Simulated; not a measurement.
Single-point calculation of AlN

System: AlN (F-43m, 16 atoms in the cell).
Method: DFT, PBE, plane waves, PAW, spin-polarised.

The structure derives from a Materials Project entry.

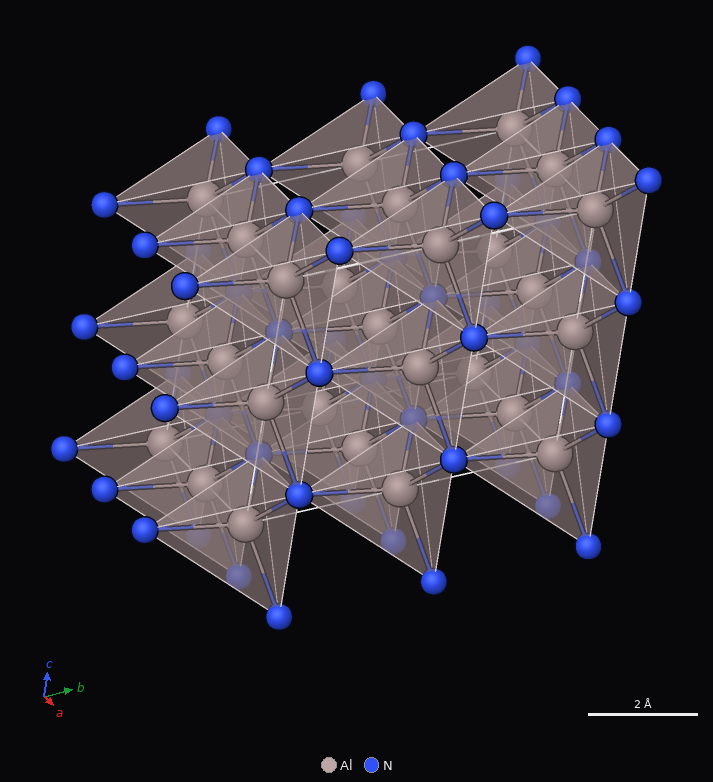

The structure as given in the input (polyhedral view of the cell of the calculation, seen slightly off an axis; polyhedra are completed across the faces of the cell).

## Summary

- outcome: converged
- space group (tolerance 0.01 Å): F-43m (216)
- electrons treated: 64
- free energy: −7393.4382 eV
- Fermi energy: 8.396 eV
- gap on the k-point mesh: 3.29 eV
- net moment of the cell: 0.00 μB
- integrated absolute moment: 0.00 μB
- pressure: 0.00 GPa
- largest force (length of the vector): under 0.001 eV/Å
- hardware: 4 threads of Arm Neoverse V2, 24 GiB of memory available, shared host
- wall time: 1.1 s (CPU time 3.9 s)
- peak memory: 0.75 GiB

## Remarks

Settings chosen away from the usual ones: basis.ecutwfc set to 800 eV (from 420); scf.occupations.method set to methfessel_paxton (from gaussian); scf.occupations.width set to 0.025 (from 0.01); magnetization set to {"spin_polarized": true}. The program warns: spin is on but no starting moments are given; the state was not tested for a lower one.

## The input
```yaml
crystal:
  lattice:
    - [0.0, 4.4031742015, -4.4031742015]
    - [4.4031742015, 4.4031742015, 0.0]
    - [4.4031742015, 0.0, -4.4031742015]
  atoms:
    - { symbol: Al, position: [0.0, 0.0, 0.5] }
    - { symbol: Al, position: [0.0, 0.5, 0.5] }
    - { symbol: Al, position: [0.5, 0.0, 0.5] }
    - { symbol: Al, position: [0.5, 0.5, 0.5] }
    - { symbol: Al, position: [0.0, 0.0, 1.0] }
    - { symbol: Al, position: [0.0, 0.5, 1.0] }
    - { symbol: Al, position: [0.5, 0.0, 1.0] }
    - { symbol: Al, position: [0.5, 0.5, 1.0] }
    - { symbol: "N", position: [0.125, 0.125, 0.125] }
    - { symbol: "N", position: [0.125, 0.625, 0.125] }
    - { symbol: "N", position: [0.625, 0.125, 0.125] }
    - { symbol: "N", position: [0.625, 0.625, 0.125] }
    - { symbol: "N", position: [0.125, 0.125, 0.625] }
    - { symbol: "N", position: [0.125, 0.625, 0.625] }
    - { symbol: "N", position: [0.625, 0.125, 0.625] }
    - { symbol: "N", position: [0.625, 0.625, 0.625] }
basis:
  ecutwfc: "800 eV"
  xc_grid: 2
kpoints:
  mp_grid: { grid: [2, 2, 2], shift: [0.0, 0.0, 0.0] }
hamiltonian:
  xc: pbe
scf:
  occupations: { method: methfessel_paxton, width: 0.025 }
output:
  forces: true
  eigenvalues: true
  stress: true
magnetization:
  spin_polarized: true
```

Command:
```bash
dft run input.yaml --threads 4 --pin off --max-ram 8192MiB --backend cpu --events-out ev --progress --plain --runs-dir out
```

## What the program printed
```
Engine: dft, aarch64-unknown-linux-gnu
Pseudopotentials: kind: paw
Pseudopotential: Al, paw, valence charge 3, recommended cutoff 420 eV (normal), Al.paw
Pseudopotential: N, paw, valence charge 5, recommended cutoff 420 eV (normal), N.paw
Functional definition: PBE
  parameter kappa = 0.804
  parameter beta = 0.06672455060314922
  exchange = pbe_x(kappa = kappa, mu = beta*pi^2/3)
  correlation = pbe_c(beta = beta)
Crystal: 16 atoms, lattice volume = 170.737 Å³
Basis set: ecut = 800 eV, 8801 PW (Γ), exchange–correlation on 120×120×120 points (8 copies of the dense FFT grid, shifted against one another)
Bands: 48, of which v1, the nominal top of the filled ones, is band 32 counted from 1 (31 counted from 0)
Symmetry: 192 space group operations
Space group: F-43m (ITA 216), of the structure as read, at distance tolerance 5.5e-5 Å
k-points: 3 of 8
Non-local potential: Al, projectors of the file, l = 0: 2, l = 1: 2, l = 2: 1
Non-local potential: N, projectors of the file, l = 0: 2, l = 1: 2, l = 2: 1
PAW form: soft (Blöchl's): semilocal exchange-correlation on the pseudo side does not see the compensation charge
PAW one-centre angular grid: Al, 110 points (default); XC on 64 Gauss nodes
PAW one-centre angular grid: N, 110 points (default); XC on 64 Gauss nodes
Initial density: superposition of atomic densities (chi_scale 0.1, normalization cell, long waves kept (reshape's long-wave potential 0.00 eV rms))
Initial wavefunctions: pseudopotential atomic-orbital guess
Functional: x = pbe(κ = 0.804, μ = 0.2195149727645171), c = pbe(β = 0.06672455060314922)
SCF iter   1: F=—  HF=-7404.765810 eV  |F-HF|=—  |Δ(HF+E_count)|=         —  Δρ=6.80e-2 (↑6.80e-2 ↓6.80e-2)  dr2=3.92e1  dr2_m=0.00e0  M=0.000 μB ∫|m|=0.000 μB  β_m=0.30  ethr=3.10e-3  ⟨swp⟩=6.3  Hψ=624  notcnv=0  defer=5
preconditioner: auto → Resta (q_TF=auto, 2.317 Å⁻¹)  ε∞=3.6  [insulator: Δε(μ)=5.223 eV  Ē_g=14.168 eV  σ=0.025 eV  W_gap=1.00  n_scr=26 (ndim 8)  ℏωp=22.7 eV  f_vac=0.000  D(μ)=0.00/eV (n_scr^D=0)  ε∞_Penn≈3.6]
spin=Collinear: Resta preconditioning applied to the charge; magnetization (m = ρ↑ − ρ↓) channel mixes plain (no charge-response kernel on spin).
SCF iter   2: F=—  HF=-7395.783058 eV  |F-HF|=—  |Δ(HF+E_count)|=    8.98e0  S|Δr|=    0.00e0  Δρ=3.20e-2 (↑3.20e-2 ↓3.20e-2)  dr2=8.88e0  dr2_m=0.00e0  M=0.000 μB ∫|m|=0.000 μB  β_m=0.42  ethr=3.10e-3  ⟨swp⟩=2.7  Hψ=292  notcnv=0  defer=32
SCF iter   3: F=—  HF=-7393.501320 eV  |F-HF|=—  |Δ(HF+E_count)|=    2.28e0  S|Δr|=    0.00e0  Δρ=1.39e-2 (↑1.39e-2 ↓1.39e-2)  dr2=7.44e-1  dr2_m=0.00e0  M=0.000 μB ∫|m|=0.000 μB  β_m=0.70  ethr=3.10e-3  ⟨swp⟩=2.3  Hψ=223  notcnv=0  defer=32
SCF iter   4: F=—  HF=-7393.433798 eV  |F-HF|=—  |Δ(HF+E_count)|=   6.75e-2  S|Δr|=    0.00e0  Δρ=1.24e-3 (↑1.24e-3 ↓1.24e-3)  dr2=7.28e-3  dr2_m=0.00e0  M=0.000 μB ∫|m|=0.000 μB  β_m=0.85  ethr=1.16e-3  ⟨swp⟩=2.0  Hψ=184  notcnv=0  defer=32
SCF iter   5: F=—  HF=-7393.437662 eV  |F-HF|=—  |Δ(HF+E_count)|=   3.86e-3  S|Δr|=    0.00e0  Δρ=2.75e-4 (↑2.75e-4 ↓2.75e-4)  dr2=4.13e-4  dr2_m=0.00e0  M=0.000 μB ∫|m|=0.000 μB  β_m=0.92  ethr=1.14e-5  ⟨swp⟩=3.0  Hψ=224  notcnv=0  defer=32
SCF iter   6: F=—  HF=-7393.438067 eV  |F-HF|=—  |Δ(HF+E_count)|=   4.05e-4  S|Δr|=    0.00e0  Δρ=4.26e-5 (↑4.26e-5 ↓4.26e-5)  dr2=1.18e-5  dr2_m=0.00e0  M=0.000 μB ∫|m|=0.000 μB  β_m=0.96  ethr=6.45e-7  ⟨swp⟩=2.7  Hψ=209  notcnv=0  defer=32
SCF iter   7: F=—  HF=-7393.438196 eV  |F-HF|=—  |Δ(HF+E_count)|=   1.29e-4  S|Δr|=    0.00e0  Δρ=4.74e-6 (↑4.74e-6 ↓4.74e-6)  dr2=8.51e-8  dr2_m=0.00e0  M=0.000 μB ∫|m|=0.000 μB  β_m=0.98  ethr=1.84e-8  ⟨swp⟩=3.0  Hψ=241  notcnv=0  defer=32
SCF iter   8: F=-7393.438196 eV  HF=-7393.438196 eV  |F-HF|=1.36e-9  |Δ(HF+E_count)|=   7.62e-8  S|Δr|=    0.00e0  Δρ=7.04e-7 (↑7.04e-7 ↓7.04e-7)  dr2=3.29e-9  dr2_m=0.00e0  M=0.000 μB ∫|m|=0.000 μB  ethr=1.33e-10  ⟨swp⟩=25.0  Hψ=813  notcnv=0
SCF 1 converged in 8 iterations: F = -7393.438196 eV  dr2 = 3.29e-9
  greatest PAW one-centre occupation: 0.785 electrons in one spin orbital (limit 2), on the N atom at site 15 (counted from 0), in its partial waves of l = 0
this state was not tested for a lower state beside it, because cold or Methfessel-Paxton smearing, or corrected tetrahedra, fill the levels in a way that the test cannot read (fill_not_monotonic; see scf.lower_state_search)
SCF converged after 8 iterations
Magnetization: 0.0000 μB (32.0000 up, 32.0000 down)
Absolute magnetization: 0.0000 μB (∫|ρ↑−ρ↓|)
Spin contamination: 0.0000 ħ² per cell (⟨S²⟩ above its minimum at these occupations)
Per-site moments (μB) at R_I (Å): [(0.0, 0.7864850226311225), (0.0, 0.7864850226311225), (0.0, 0.7864850226311225), (0.0, 0.7864850226311225), (0.0, 0.7864850226311224), (0.0, 0.7864850226311225), (0.0, 0.7864850226311225), (0.0, 0.7864850226311225), (0.0, 0.7864850226311225), (0.0, 0.7864850226311224), (0.0, 0.7864850226311224), (0.0, 0.7864850226311225), (0.0, 0.7864850226311224), (0.0, 0.7864850226311225), (0.0, 0.7864850226311225), (0.0, 0.7864850226311225)]
Free energy (F): -7393.438196 eV
Harris-Foulkes:  -7393.438196 eV  (|F-HF|=1.36e-9)
Internal energy: -7393.438196 eV  (E = F + TS)
E sigma→0 (E₀):  -7393.438196 eV
Fermi energy:    8.395676 eV
Step filling:    the computed levels leave a gap of 3.2866 eV = 131.5 smearing widths at the electron count; against every level under it full and every level over it empty, smearing changes F+E_penalty+E_count by +0.00e0 meV and its σ→0 estimate by +0.00e0 meV
--- Per-component energies (eV) ---
  E_band       = 111.816065
  E_kinetic    = 1268.620587
  E_local      = -1802.283881  (includes V_loc(G=0)·N_el)
  E_nonlocal   = 442.560193
  E_hartree    = 624.438733
  E_xc         = -812.292314
  E_vxc        = -860.571760  (∫ρ·V_xc dr)
  E_paw        = -4760.615072  (= ΣΔE_a)
  E_vpaw       = -185.384905  (= ΣTr[D̂ρ^β])
  E_aug_tail   = 0.000016  (compensation charges beyond the density's cutoff)
  E_ewald      = -2353.866459
  E_smearing   = -0.000000  (= −TS)
  E_closure    = -0.000000  (closes the sum)
  Σ components = -7393.438196   (vs F -7393.438196, Δ=0.00e0)
--- Forces (eV/Å), atoms counted from 1 ---
  atom   1  Al     0.00000000     0.00000000    -0.00000000
  atom   2  Al     0.00000000     0.00000000    -0.00000000
  atom   3  Al     0.00000000     0.00000000    -0.00000000
  atom   4  Al     0.00000000     0.00000000    -0.00000000
  atom   5  Al     0.00000000     0.00000000    -0.00000000
  atom   6  Al     0.00000000     0.00000000    -0.00000000
  atom   7  Al     0.00000000     0.00000000    -0.00000000
  atom   8  Al     0.00000000     0.00000000    -0.00000000
  atom   9  N     -0.00000000    -0.00000000    -0.00000000
  atom  10  N     -0.00000000    -0.00000000    -0.00000000
  atom  11  N     -0.00000000    -0.00000000     0.00000000
  atom  12  N     -0.00000000     0.00000000     0.00000000
  atom  13  N     -0.00000000    -0.00000000     0.00000000
  atom  14  N     -0.00000000    -0.00000000    -0.00000000
  atom  15  N     -0.00000000    -0.00000000     0.00000000
  atom  16  N     -0.00000000     0.00000000     0.00000000
  max |Σ_I F_I| component: 6.52e-16 eV/Å
--- Stress (GPa, compression-positive) ---
        0.003475      -0.000000      -0.000000
       -0.000000       0.003475      -0.000000
       -0.000000       0.000000       0.003475
  P = ⅓ Tr σ = 0.0035 GPa (0.035 kbar)
--- Band table (eV; the first three rows and the last of 6) ---
  k-point 0 ↑: bands = ["-8.0847", "-6.1054", "-6.1054", "-6.1054", "-6.1054", "-5.4915", "-5.4915", "-5.4915", "0.9932", "0.9932", "0.9932", "0.9932", "1.9171", "1.9171", "1.9171", "5.0043", "5.0043", "5.0043", "5.0043", "5.0043", "5.0043", "6.2762", "6.2762", "6.2762", "6.2762", "6.2762", "6.2762", "6.2762", "6.2762", "6.7524", "6.7524", "6.7524", "10.0390", "10.0390", "10.0390", "10.7171", "13.8989", "13.8989", "13.8989", "13.8989", "15.2028", "15.2028", "15.2028", "16.4407", "16.4407", "16.4407", "16.4407", "17.7220"]
  k-point 1 ↑: bands = ["-7.2592", "-7.2592", "-5.8448", "-5.8448", "-5.8448", "-5.8448", "-5.8448", "-5.8448", "2.0479", "2.0479", "2.0479", "2.0479", "2.0479", "2.0479", "3.5237", "3.5237", "4.4556", "4.4556", "4.4556", "4.4556", "4.4556", "4.4556", "5.5759", "5.5759", "5.5759", "5.5759", "5.5759", "5.5759", "6.4987", "6.4987", "6.4987", "6.4987", "12.5554", "12.5554", "12.5554", "12.5554", "12.5554", "12.5554", "12.9905", "12.9905", "16.5259", "16.5259", "16.5259", "16.5259", "16.5259", "16.5259", "17.4985", "17.4985"]
  k-point 2 ↑: bands = ["-6.9907", "-6.9907", "-6.2304", "-6.2304", "-6.2304", "-6.2304", "-5.4387", "-5.4387", "2.4453", "2.4453", "2.4453", "2.4453", "2.9958", "2.9958", "3.3936", "3.3936", "3.8792", "3.8792", "4.1083", "4.1083", "4.3136", "4.3136", "4.3136", "4.3136", "5.7890", "5.7890", "5.7890", "5.7890", "6.2339", "6.2339", "6.2339", "6.2339", "12.5844", "12.5844", "12.7238", "12.7238", "14.4490", "14.4490", "14.4490", "14.4490", "15.7593", "15.7593", "15.7593", "15.7593", "16.7905", "16.7905", "18.0186", "18.0186"]
  k-point 2 ↓: bands = ["-6.9907", "-6.9907", "-6.2304", "-6.2304", "-6.2304", "-6.2304", "-5.4387", "-5.4387", "2.4453", "2.4453", "2.4453", "2.4453", "2.9958", "2.9958", "3.3936", "3.3936", "3.8792", "3.8792", "4.1083", "4.1083", "4.3136", "4.3136", "4.3136", "4.3136", "5.7890", "5.7890", "5.7890", "5.7890", "6.2339", "6.2339", "6.2339", "6.2339", "12.5844", "12.5844", "12.7238", "12.7238", "14.4490", "14.4490", "14.4490", "14.4490", "15.7593", "15.7593", "15.7593", "15.7593", "16.7905", "16.7905", "18.0186", "18.0186"]
```
